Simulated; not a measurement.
**C2H7ClSi (built from SMILES CC[SiH2]Cl): single points off equilibrium**

A test off equilibrium: a displaced guess of a reacting structure is computed at several levels, and each is set against CCSD(T).

Computed with an electronic-structure code, Gaussian basis. Level: single points in def2-TZVPP.

Correlated methods freeze the cores.

## (1) Starting geometry

11 atoms, charge 0, spin multiplicity 1.

Atoms are counted from 1 here; the program's logs count them from 0.

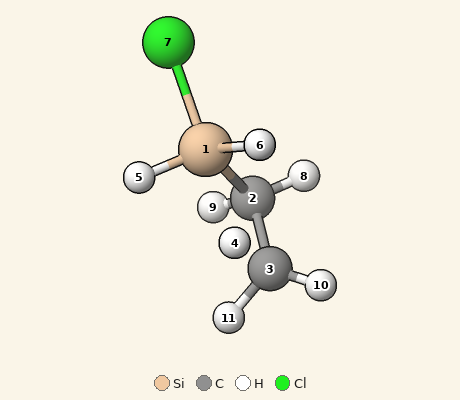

The starting geometry (silicon light orange, carbon grey, hydrogen white, chlorine green); atoms are numbered from 1 in the order of the file.

Geometry (Å):

```
Si   -0.6550    1.0242   -0.0267
C     1.1134   -0.0678   -0.2827
C     0.3211   -1.3864    0.1712
H    -0.9664   -0.7599    0.2860
H    -1.5943    0.8099   -0.9986
H    -1.3456    0.8963    1.4829
Cl   -0.4355    3.0878   -0.3874
H     1.8658    0.1134    0.4581
H     1.1063   -0.0647   -1.1260
H     0.4541   -1.8935    1.0539
H    -0.0229   -2.0883   -0.7173
```

## (2) CCSD(T)/def2-TZVPP

run/in.yaml reads:

```yaml
crystal:
  periodic: [false, false, false]
  atoms:
    - {symbol: Si, position_ang: [-0.655000, 1.024200, -0.026700]}
    - {symbol: C, position_ang: [1.113400, -0.067800, -0.282700]}
    - {symbol: C, position_ang: [0.321100, -1.386400, 0.171200]}
    - {symbol: H, position_ang: [-0.966400, -0.759900, 0.286000]}
    - {symbol: H, position_ang: [-1.594300, 0.809900, -0.998600]}
    - {symbol: H, position_ang: [-1.345600, 0.896300, 1.482900]}
    - {symbol: Cl, position_ang: [-0.435500, 3.087800, -0.387400]}
    - {symbol: H, position_ang: [1.865800, 0.113400, 0.458100]}
    - {symbol: H, position_ang: [1.106300, -0.064700, -1.126000]}
    - {symbol: H, position_ang: [0.454100, -1.893500, 1.053900]}
    - {symbol: H, position_ang: [-0.022900, -2.088300, -0.717300]}
basis:
  gaussian: {orbitals: def2-TZVPP}
correlation: {method: ccsd_t}
```

Started as:

```console
$ dft run in.yaml --threads 8 --pin off --events-out ev --progress --plain --max-ram 10444MiB
```

Log:

```text
Functional definition: HF
  name "HF"
  cite "Fock, Z. Phys. 61, 126 (1930) doi:10.1007/BF01340294"
  parent pbe
  exchange = exact_x
  correlation = 0
1396 factors; integrals over basis functions are off by at most 1.2e-3 eV
mean field evaluation 1: about -22532.0099 eV, gradient 3.1e1 eV
mean field evaluation 2: about -22532.2538 eV, gradient 3.2e1 eV
mean field evaluation 4: about -22535.3169 eV, gradient 3.6e0 eV
mean field evaluation 8: about -22535.3798 eV, gradient 2.5e-1 eV
mean field evaluation 16: about -22532.0098 eV, gradient 3.1e1 eV
mean field -22535.38026971 eV, -828.1599498826 hartree, gradient 3.3e-6 eV, S^2 0.000000; 0 other end points of the search recorded, 0 dependent functions left out
12 core orbitals not correlated: weight in the atoms' cores, before any rotation towards them, 1.000 or more for the frozen orbitals, at most 0.000 for the correlated occupied ones
reference -22535.38026971 eV, -828.1599498826 hartree; 13, 13 occupied and 219, 219 virtual orbitals, 1396 factors
second order -18.64900451 eV of doubles, -0.00000000 eV of singles
cycle   1  -19.62662054 eV  change   -9.8e-1 eV  update   9.4e-2
cycle   2  -20.13923405 eV  change   -5.1e-1 eV  update   2.9e-2
cycle   3  -20.22412468 eV  change   -8.5e-2 eV  update   1.3e-2
cycle   4  -20.21769847 eV  change    6.4e-3 eV  update   3.9e-3
cycle   5  -20.21678728 eV  change    9.1e-4 eV  update   1.8e-3
cycle   6  -20.21717901 eV  change   -3.9e-4 eV  update   6.4e-4
cycle   7  -20.21707977 eV  change    9.9e-5 eV  update   2.5e-4
cycle   8  -20.21708156 eV  change   -1.8e-6 eV  update   9.6e-5
cycle   9  -20.21710193 eV  change   -2.0e-5 eV  update   3.6e-5
cycle  10  -20.21708781 eV  change    1.4e-5 eV  update   1.4e-5
perturbative correction -0.86043489 eV, -0.0316203989 hartree
Total energy: -22556.45779241 eV, -828.9345345549 hartree
```

Wall time 75 s (8 threads of Arm Neoverse N1, shared host); peak memory 4.6 GiB.

## (3) PBE0-D4/def2-TZVPP

Edit run/in.yaml of step 2 so:

```diff
@@ -16,2 +16,3 @@
   gaussian: {orbitals: def2-TZVPP}
-correlation: {method: ccsd_t}
+hamiltonian: {xc: pbe0, dispersion: d4}
+output: {forces: true, orbitals: {seedname: orbitals}}
```

Started as:

```console
$ dft run in.yaml --threads 8 --pin off --events-out ev --progress --plain --max-ram 10444MiB
```

Log, cut to the lines that bear on the results:

```text
Functional definition: PBE0
  name "PBE0"
  cite "Adamo & Barone, J. Chem. Phys. 110, 6158 (1999) doi:10.1063/1.478522"
  cite "Perdew, Burke & Ernzerhof, Phys. Rev. Lett. 77, 3865 (1996) doi:10.1103/PhysRevLett.77.3865"
[... 1 set-up line as earlier in the session ...]
[...]
1389 factors; their error is unknown
[...]
mean field -22576.59984449 eV, -829.6747413161 hartree, gradient 4.1e-5 eV, S^2 0.000000; 0 other end points of the search recorded, 0 dependent functions left out
[...]
reference -22576.59987633 eV, -829.6747424860 hartree; 25, 25 occupied and 219, 219 virtual orbitals, 1389 factors
Total energy: -22576.79192225 eV, -829.6818000436 hartree
Atom 0 at    -0.655000     1.024200    -0.026700 Å, force     3.004869     0.756496     3.589894 eV/Å
Atom 1 at     1.113400    -0.067800    -0.282700 Å, force    -4.694510    -1.066064    18.938917 eV/Å
Atom 2 at     0.321100    -1.386400     0.171200 Å, force    -4.714603     3.044597    -4.988728 eV/Å
Atom 3 at    -0.966400    -0.759900     0.286000 Å, force     2.337031    -2.946325     0.437614 eV/Å
Atom 4 at    -1.594300     0.809900    -0.998600 Å, force    -1.548182    -1.112636    -1.878863 eV/Å
Atom 5 at    -1.345600     0.896300     1.482900 Å, force     1.145764     0.143474    -1.950163 eV/Å
Atom 6 at    -0.435500     3.087800    -0.387400 Å, force     0.151294    -0.073801     0.199659 eV/Å
Atom 7 at     1.865800     0.113400     0.458100 Å, force     0.785646     0.604567    -0.655715 eV/Å
Atom 8 at     1.106300    -0.064700    -1.126000 Å, force     1.736045     0.232116   -17.645560 eV/Å
Atom 9 at     0.454100    -1.893500     1.053900 Å, force     0.568940    -0.835384     2.119216 eV/Å
Atom 10 at    -0.022900    -2.088300    -0.717300 Å, force     1.227706     1.252960     1.833730 eV/Å
Dipole moment:     0.148258    -0.688472     0.034308 e Å
```

It took 3.8 s on 8 threads of Arm Neoverse N1, shared host; peak memory 0.71 GiB.

## (4) wB97M-V/def2-TZVPP

Edit run/in.yaml of step 3 so:

```diff
@@ -16,3 +16,3 @@
   gaussian: {orbitals: def2-TZVPP}
-hamiltonian: {xc: pbe0, dispersion: d4}
-output: {forces: true, orbitals: {seedname: orbitals}}
+hamiltonian: {xc: {name: wB97M-V}}
+output: {forces: true}
```

Started as:

```console
$ dft run in.yaml --threads 8 --pin off --events-out ev --progress --plain --max-ram 10444MiB
```

Log, cut to the lines that bear on the results:

```text
Functional definition: wB97M-V
  name "wB97M-V"
  cite "Mardirossian & Head-Gordon, J. Chem. Phys. 144, 214110 (2016) doi:10.1063/1.4952647"
  cite "Becke, J. Chem. Phys. 107, 8554 (1997) doi:10.1063/1.475007"
  cite "Vydrov & Van Voorhis, J. Chem. Phys. 133, 244103 (2010) doi:10.1063/1.3521275"
  # Of w^i u^j: cxij and so on, Table III.
[...]
  gx(w, u) = 1 - cx + cx01*u + cx10*w
  gss(w, u) = css00 + css04*u^4 + css10*w + css20*w^2 + css43*w^4*u^3
  gos(w, u) = cos00 + cos10*w + (cos20 + cos21*u)*w^2 + (cos60 + cos61*u)*w^6
[...]
      + integral(e_c_pw_mod_opposite_spin*gos(b97_w_opposite, b97_u_opposite)) + vv10(b, c)
1374 factors; their error is unknown
316 factors; integrals over basis functions are off by at most 2.8e-5 eV
[...]
Atom 1 at     1.113400    -0.067800    -0.282700 Å, force    -4.719475    -0.885968    18.763273 eV/Å
Atom 2 at     0.321100    -1.386400     0.171200 Å, force    -4.925242     2.987721    -4.886901 eV/Å
Atom 3 at    -0.966400    -0.759900     0.286000 Å, force     2.472590    -3.160828     0.436702 eV/Å
Atom 4 at    -1.594300     0.809900    -0.998600 Å, force    -1.417370    -1.090525    -1.738027 eV/Å
Atom 5 at    -1.345600     0.896300     1.482900 Å, force     1.215739     0.176005    -2.079937 eV/Å
Atom 6 at    -0.435500     3.087800    -0.387400 Å, force     0.184211    -0.050603     0.204606 eV/Å
Atom 7 at     1.865800     0.113400     0.458100 Å, force     0.760188     0.582985    -0.695882 eV/Å
Atom 8 at     1.106300    -0.064700    -1.126000 Å, force     1.751921     0.218761   -17.442744 eV/Å
Atom 9 at     0.454100    -1.893500     1.053900 Å, force     0.561905    -0.797018     2.019579 eV/Å
Atom 10 at    -0.022900    -2.088300    -0.717300 Å, force     1.252849     1.278348     1.874880 eV/Å
Dipole moment:     0.157544    -0.689278     0.025562 e Å
```

It took 9 s on 8 threads of Arm Neoverse N1, shared host; peak memory 0.91 GiB.

## (5) r2SCAN-D4/def2-TZVPP

Edit run/in.yaml of step 4 so:

```diff
@@ -16,3 +16,3 @@
   gaussian: {orbitals: def2-TZVPP}
-hamiltonian: {xc: {name: wB97M-V}}
+hamiltonian: {xc: r2scan, dispersion: d4}
 output: {forces: true}
```

Started as:

```console
$ dft run in.yaml --threads 8 --pin off --events-out ev --progress --plain --max-ram 10444MiB
```

Log, cut to the lines that bear on the results:

```text
Functional definition: r2SCAN
  name "r2SCAN"
  cite "Furness, Kaplan, Ning, Perdew & Sun, J. Phys. Chem. Lett. 11, 8208 (2020) doi:10.1021/acs.jpclett.0c02405"
  cite "Furness, Kaplan, Ning, Perdew & Sun, J. Phys. Chem. Lett. 11, 9248 (2020) doi:10.1021/acs.jpclett.0c03077"
  parent r2scan
[...]
1355 factors; their error is unknown
[...]
mean field -22583.89339337 eV, -829.9427742935 hartree, gradient 7.7e-5 eV, S^2 0.000000; 0 other end points of the search recorded, 0 dependent functions left out
[...]
reference -22583.89340567 eV, -829.9427747457 hartree; 25, 25 occupied and 219, 219 virtual orbitals, 1355 factors
Total energy: -22583.94983675 eV, -829.9448485495 hartree
Atom 0 at    -0.655000     1.024200    -0.026700 Å, force     2.869235     0.638413     3.591683 eV/Å
Atom 1 at     1.113400    -0.067800    -0.282700 Å, force    -4.483975    -0.977593    18.760253 eV/Å
Atom 2 at     0.321100    -1.386400     0.171200 Å, force    -4.634910     2.847526    -4.919610 eV/Å
Atom 3 at    -0.966400    -0.759900     0.286000 Å, force     2.239077    -2.818723     0.438895 eV/Å
Atom 4 at    -1.594300     0.809900    -0.998600 Å, force    -1.516468    -1.108179    -1.863746 eV/Å
Atom 5 at    -1.345600     0.896300     1.482900 Å, force     1.137608     0.146015    -1.924136 eV/Å
Atom 6 at    -0.435500     3.087800    -0.387400 Å, force     0.155086     0.021299     0.183378 eV/Å
Atom 7 at     1.865800     0.113400     0.458100 Å, force     0.766941     0.595748    -0.663570 eV/Å
Atom 8 at     1.106300    -0.064700    -1.126000 Å, force     1.715467     0.230038   -17.514993 eV/Å
Atom 9 at     0.454100    -1.893500     1.053900 Å, force     0.548507    -0.812207     2.109614 eV/Å
Atom 10 at    -0.022900    -2.088300    -0.717300 Å, force     1.203432     1.237663     1.802230 eV/Å
Dipole moment:     0.154465    -0.679604     0.030308 e Å
```

Run time: 4.1 s. Hardware: 8 threads of Arm Neoverse N1, shared host; peak memory 0.37 GiB.

## (6) PBE-D4/def2-TZVPP

Edit run/in.yaml of step 5 so:

```diff
@@ -16,3 +16,3 @@
   gaussian: {orbitals: def2-TZVPP}
-hamiltonian: {xc: r2scan, dispersion: d4}
+hamiltonian: {xc: pbe, dispersion: d4}
 output: {forces: true}
```

Started as:

```console
$ dft run in.yaml --threads 8 --pin off --events-out ev --progress --plain --max-ram 10444MiB
```

Log, cut to the lines that bear on the results:

```text
Functional definition: PBE
  name "PBE"
[... 2 set-up lines as earlier in the session ...]
[...]
1355 factors; their error is unknown
[...]
mean field -22574.48139087 eV, -829.5968895813 hartree, gradient 1.6e-5 eV, S^2 0.000000; 0 other end points of the search recorded, 0 dependent functions left out
[...]
reference -22574.48143340 eV, -829.5968911443 hartree; 25, 25 occupied and 219, 219 virtual orbitals, 1355 factors
Total energy: -22574.70867862 eV, -829.6052422520 hartree
Atom 0 at    -0.655000     1.024200    -0.026700 Å, force     2.928867     0.695372     3.561001 eV/Å
Atom 1 at     1.113400    -0.067800    -0.282700 Å, force    -4.345810    -1.053772    18.704829 eV/Å
Atom 2 at     0.321100    -1.386400     0.171200 Å, force    -4.386622     2.843524    -4.859167 eV/Å
Atom 3 at    -0.966400    -0.759900     0.286000 Å, force     2.056076    -2.695223     0.433941 eV/Å
Atom 4 at    -1.594300     0.809900    -0.998600 Å, force    -1.660549    -1.116809    -1.982108 eV/Å
Atom 5 at    -1.345600     0.896300     1.482900 Å, force     1.034881     0.102390    -1.744329 eV/Å
Atom 6 at    -0.435500     3.087800    -0.387400 Å, force     0.151345     0.185630     0.142816 eV/Å
Atom 7 at     1.865800     0.113400     0.458100 Å, force     0.905904     0.633309    -0.452888 eV/Å
Atom 8 at     1.106300    -0.064700    -1.126000 Å, force     1.633510     0.256139   -17.731484 eV/Å
Atom 9 at     0.454100    -1.893500     1.053900 Å, force     0.573170    -0.950785     2.302037 eV/Å
Atom 10 at    -0.022900    -2.088300    -0.717300 Å, force     1.109229     1.100225     1.625354 eV/Å
Dipole moment:     0.142827    -0.653237     0.031103 e Å
```

It took 2.1 s on 8 threads of Arm Neoverse N1, shared host; peak memory 0.33 GiB.

## (7) B97M-V/def2-TZVPP

Edit run/in.yaml of step 6 so:

```diff
@@ -16,3 +16,3 @@
   gaussian: {orbitals: def2-TZVPP}
-hamiltonian: {xc: pbe, dispersion: d4}
+hamiltonian: {xc: {name: B97M-V}}
 output: {forces: true}
```

Started as:

```console
$ dft run in.yaml --threads 8 --pin off --events-out ev --progress --plain --max-ram 10444MiB
```

Log, cut to the lines that bear on the results:

```text
Functional definition: B97M-V
  name "B97M-V"
  cite "Mardirossian & Head-Gordon, J. Chem. Phys. 142, 074111 (2015) doi:10.1063/1.4907719"
[... 2 set-up lines as earlier in the session ...]
  # Of w^i u^j: cxij and so on, Table III.
[...]
  gx(w, u) = cx00 + cx01*u + cx02*u^2 + (cx10 + cx11*u)*w
  gss(w, u) = css00 + css02*u^2 + css10*w + (css32*w^3 + css42*w^4)*u^2
  gos(w, u) = cos00 + cos01*u + cos03*u^3 + cos10*w + cos32*w^3*u^2
[...]
      + integral(e_c_pw_mod_opposite_spin*gos(b97_w_opposite, b97_u_opposite)) + vv10(b, c)
1355 factors; their error is unknown
[...]
mean field -22581.63738774 eV, -829.8598676161 hartree, gradient 2.7e-5 eV, S^2 0.000000; 0 other end points of the search recorded, 0 dependent functions left out
[...]
Atom 1 at     1.113400    -0.067800    -0.282700 Å, force    -4.579279    -1.075659    18.820528 eV/Å
Atom 2 at     0.321100    -1.386400     0.171200 Å, force    -4.568795     2.830733    -4.921675 eV/Å
Atom 3 at    -0.966400    -0.759900     0.286000 Å, force     2.299192    -2.825335     0.432590 eV/Å
Atom 4 at    -1.594300     0.809900    -0.998600 Å, force    -1.420987    -1.074390    -1.749109 eV/Å
Atom 5 at    -1.345600     0.896300     1.482900 Å, force     1.096850     0.152720    -1.844824 eV/Å
Atom 6 at    -0.435500     3.087800    -0.387400 Å, force     0.154981    -0.117534     0.212985 eV/Å
Atom 7 at     1.865800     0.113400     0.458100 Å, force     0.629731     0.563490    -0.825389 eV/Å
Atom 8 at     1.106300    -0.064700    -1.126000 Å, force     1.751576     0.236045   -17.342581 eV/Å
Atom 9 at     0.454100    -1.893500     1.053900 Å, force     0.512468    -0.710494     1.917529 eV/Å
Atom 10 at    -0.022900    -2.088300    -0.717300 Å, force     1.257434     1.328183     1.938665 eV/Å
Dipole moment:     0.197401    -0.675882     0.013882 e Å
```

Wall time 8.5 s (8 threads of Arm Neoverse N1, shared host); peak memory 0.43 GiB.

## (8) HSE06-D4/def2-TZVPP

Edit run/in.yaml of step 7 so:

```diff
@@ -16,3 +16,3 @@
   gaussian: {orbitals: def2-TZVPP}
-hamiltonian: {xc: {name: B97M-V}}
+hamiltonian: {xc: hse06, dispersion: d4}
 output: {forces: true}
```

Started as:

```console
$ dft run in.yaml --threads 8 --pin off --events-out ev --progress --plain --max-ram 10444MiB
```

Log, cut to the lines that bear on the results:

```text
Functional definition: HSE06
  name "HSE06"
  cite "Heyd, Scuseria & Ernzerhof, J. Chem. Phys. 118, 8207 (2003) doi:10.1063/1.1564060"
  cite "Krukau, Vydrov, Izmaylov & Scuseria, J. Chem. Phys. 125, 224106 (2006) doi:10.1063/1.2404663"
  cite "Heyd & Scuseria, J. Chem. Phys. 120, 7274 (2004) doi:10.1063/1.1668634"
  cite "Ernzerhof & Perdew, J. Chem. Phys. 109, 3313 (1998) doi:10.1063/1.476928"
[... 2 set-up lines as earlier in the session ...]
[...]
  # The whole range is PBE's own exchange, as in plane waves. The composition of these papers is wPBEh.
[...]
1389 factors; their error is unknown
115 factors; integrals over basis functions are off by at most 4.9e-7 eV
[...]
Atom 1 at     1.113400    -0.067800    -0.282700 Å, force    -4.680394    -1.070642    18.936546 eV/Å
Atom 2 at     0.321100    -1.386400     0.171200 Å, force    -4.704887     3.037772    -4.987850 eV/Å
Atom 3 at    -0.966400    -0.759900     0.286000 Å, force     2.331206    -2.936226     0.437101 eV/Å
Atom 4 at    -1.594300     0.809900    -0.998600 Å, force    -1.551257    -1.112244    -1.881805 eV/Å
Atom 5 at    -1.345600     0.896300     1.482900 Å, force     1.143237     0.142573    -1.946441 eV/Å
Atom 6 at    -0.435500     3.087800    -0.387400 Å, force     0.150465    -0.063363     0.197435 eV/Å
Atom 7 at     1.865800     0.113400     0.458100 Å, force     0.786796     0.605379    -0.652459 eV/Å
Atom 8 at     1.106300    -0.064700    -1.126000 Å, force     1.732895     0.233239   -17.649016 eV/Å
Atom 9 at     0.454100    -1.893500     1.053900 Å, force     0.567929    -0.837095     2.123066 eV/Å
Atom 10 at    -0.022900    -2.088300    -0.717300 Å, force     1.224799     1.250483     1.830524 eV/Å
Dipole moment:     0.148480    -0.687529     0.034286 e Å
```

Run time: 3.8 s. Hardware: 8 threads of Arm Neoverse N1, shared host; peak memory 0.75 GiB.

## (9) The levels compared

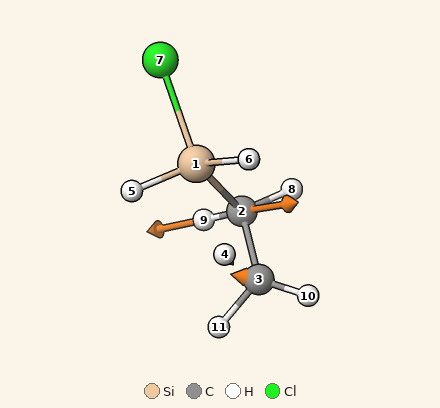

Forces at wB97M-V; the longest arrow is 19.37 eV/Å.

```csv
method,RMS force component (eV/Å),dipole (D)
PBE0-D4,4.970,3.39
wB97M-V,4.931,3.40
r2SCAN-D4,4.912,3.35
PBE-D4,4.913,3.22
B97M-V,4.895,3.38
HSE06-D4,4.969,3.38
```

Energy less the free neutral atoms in their ground states at the same level (atoms from separate runs):

Differences are taken before rounding.

```csv
method,rung,energy less atoms (kJ/mol),from CCSD(T) (kJ/mol)
PBE-D4,GGA,-3504.2,-139.7
r2SCAN-D4,meta-GGA,-3469.1,-104.7
B97M-V,meta-GGA,-3473.6,-109.2
PBE0-D4,hybrid,-3457.5,-93.0
HSE06-D4,screened hybrid,-3460.2,-95.7
wB97M-V,range-separated hybrid,-3463.6,-99.1
Hartree-Fock,wavefunction,-2490.6,+873.8
MP2,wavefunction,-3379.7,-15.2
CCSD,wavefunction,-3313.8,+50.7
CCSD(T),wavefunction,-3364.5,0
```

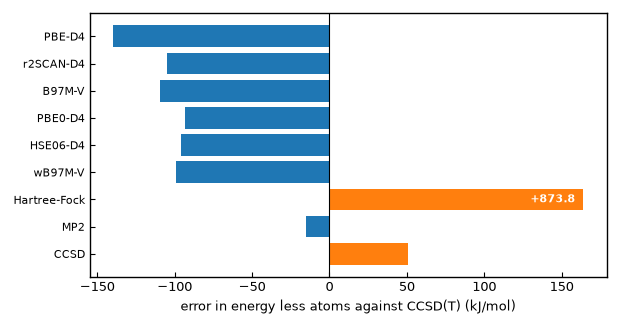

Deviations from CCSD(T), method by method. Bars with a number in them are cut short.

Times, from a shared host:

```csv
method,time
CCSD(T),75 s
PBE0-D4,3.8 s
wB97M-V,9 s
r2SCAN-D4,4.1 s
PBE-D4,2.1 s
B97M-V,8.5 s
HSE06-D4,3.8 s
```

## (10) Summary of results

| quantity | value |
| --- | --- |
| energy less free atoms, CCSD(T)/def2-TZVPP | -3364.5 kJ/mol |
| RMS force component | 4.895 to 4.970 eV/Å over the methods |
| HOMO and LUMO, PBE0-D4 | -7.65 and -0.74 eV |
| T1 diagnostic | 0.012 |

Against CCSD(T) the functionals' energies less atoms differ by -139.7 to -93.0 kJ/mol, PBE-D4 by -139.7 kJ/mol. A larger basis would deepen the CCSD(T) value, while the functionals are nearly converged already, so the order here is not reliable. No sound CCSD(T) forces are at hand. Among the functionals the RMS force differs by up to 2 %.
